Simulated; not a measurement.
# Run report: C4H4CuF3N2, single-point calculation

- system: C4H4CuF3N2
- method: RKS wB97M-V/def2-TZVP

The geometry comes from this level: PBE-D4/def2-SVP.

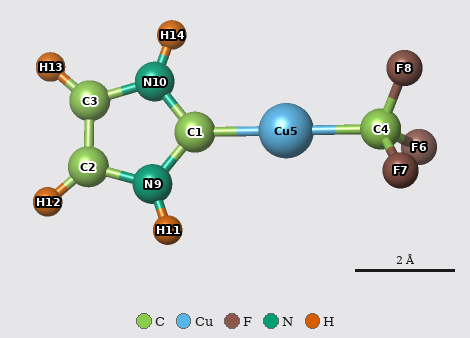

**Figure 1.** The structure as given in the input (ball-and-stick view, seen at a tilt; atoms are numbered from 1 in the order of the input). Sticks mark near contacts.

**The input**
```yaml
crystal:
  periodic: [false, false, false]
  atoms:
    - {symbol: C, position_ang: [-0.004599, -0.005045, 0.412781]}
    - {symbol: C, position_ang: [0.245640, -0.651711, 2.600547]}
    - {symbol: C, position_ang: [-0.270347, 0.619360, 2.605185]}
    - {symbol: C, position_ang: [0.017093, 0.022189, -3.429342]}
    - {symbol: Cu, position_ang: [0.004222, 0.006466, -1.474524]}
    - {symbol: F, position_ang: [-1.092942, -0.561725, -4.009513]}
    - {symbol: F, position_ang: [1.090298, -0.643230, -3.992324]}
    - {symbol: F, position_ang: [0.068815, 1.288535, -3.982275]}
    - {symbol: N, position_ang: [0.392960, -0.996031, 1.266397]}
    - {symbol: N, position_ang: [-0.408214, 0.977242, 1.273614]}
    - {symbol: H, position_ang: [0.756962, -1.887225, 0.928045]}
    - {symbol: H, position_ang: [0.511858, -1.318934, 3.425109]}
    - {symbol: H, position_ang: [-0.542421, 1.278119, 3.434627]}
    - {symbol: H, position_ang: [-0.769326, 1.872021, 0.941662]}
basis:
  gaussian: {orbitals: def2-TZVP, initial_orbitals: start.molden}
hamiltonian: {xc: {name: wB97M-V}}
scf: {omitted_lower_state_checks: [starts]}
output: {orbitals: {seedname: orbitals}}
```

Hardware: 4 threads of Arm Neoverse V2, 23 GiB of memory available, shared host.

Run as:
```bash
dft run in.yaml --threads 4 --pin off --events-out ev --progress --plain --max-ram 4787MiB
```

**Log**
```
Functional definition: wB97M-V
  name "wB97M-V"
  cite "Mardirossian & Head-Gordon, J. Chem. Phys. 144, 214110 (2016) doi:10.1063/1.4952647"
  cite "Becke, J. Chem. Phys. 107, 8554 (1997) doi:10.1063/1.475007"
  cite "Vydrov & Van Voorhis, J. Chem. Phys. 133, 244103 (2010) doi:10.1063/1.3521275"
  # Of w^i u^j: cxij and so on, Table III.
  parameter omega = 0.3/bohr
  parameter cx = 0.15
  parameter cx01 = 1.007
  parameter cx10 = 0.259
  parameter css00 = 0.443
  parameter css04 = -1.437
  parameter css10 = -4.535
  parameter css20 = -3.390
  parameter css43 = 4.278
  parameter cos00 = 1.000
  parameter cos10 = 1.358
  parameter cos20 = 2.924
  parameter cos21 = -8.812
  parameter cos60 = -1.390
  parameter cos61 = 9.142
  parameter b = 6.0
  parameter c = 0.01
  gx(w, u) = 1 - cx + cx01*u + cx10*w
  gss(w, u) = css00 + css04*u^4 + css10*w + css20*w^2 + css43*w^4*u^3
  gos(w, u) = cos00 + cos10*w + (cos20 + cos21*u)*w^2 + (cos60 + cos61*u)*w^6
  exchange = spin_sum(e_x_unif_sr(omega)*gx(b97_w, b97_u_x)) + cx*exact_x_sr(omega) + exact_x_lr(omega)
  correlation = spin_sum(e_c_pw_mod_same_spin*gss(b97_w, b97_u_same))
      + integral(e_c_pw_mod_opposite_spin*gos(b97_w_opposite, b97_u_opposite)) + vv10(b, c)
these checks for a lower state are left out or cut short: starts
2205 factors; their error is unknown
456 factors; integrals over basis functions are off by at most 1.0e-5 eV
mean field evaluation 1: about -59984.5134 eV, gradient 1.6e1 eV
mean field evaluation 2: about -59984.6294 eV, gradient 2.0e-1 eV
mean field evaluation 4: about -59984.6659 eV, gradient 1.3e-3 eV
mean field -59984.66594558 eV, -2204.3958144333 hartree, gradient 1.1e-5 eV, S^2 0.000000; 0 other end points of the search recorded, 0 dependent functions left out
reference -59984.66601846 eV, -2204.3958171116 hartree; 49, 49 occupied and 299, 299 virtual orbitals, 2205 factors
Total energy: -59984.66601846 eV, -2204.3958171116 hartree
Checks for a lower state left out: starts
```

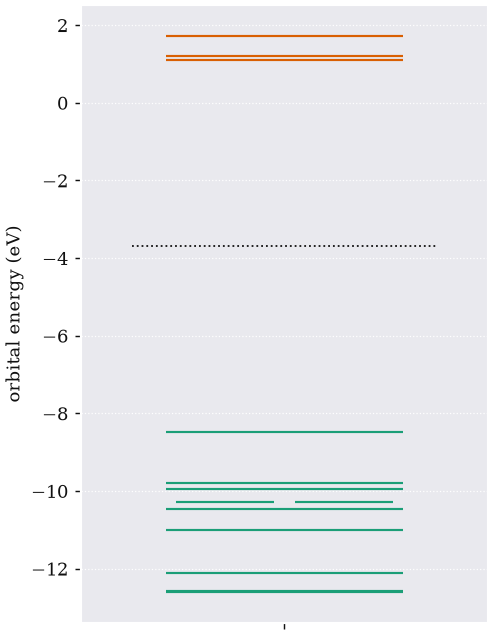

**Figure 2.** Orbital energies near the frontier; the dotted line parts filled from empty levels, and levels within 0.02 eV of each other stand side by side. Highest filled −8.47 eV, lowest empty 1.09 eV, 9.56 eV apart.

**Key numbers**

```json
{"quantity": "outcome", "value": "converged"}
{"quantity": "total energy", "value": "−59984.6660 eV"}
{"quantity": "SCF solution under orbital rotations", "value": "stable"}
{"quantity": "HOMO", "value": "−8.47 eV"}
{"quantity": "LUMO", "value": "1.09 eV"}
{"quantity": "wall time", "value": "21 s (CPU time 81 s)"}
{"quantity": "peak memory", "value": "1.6 GiB"}
```
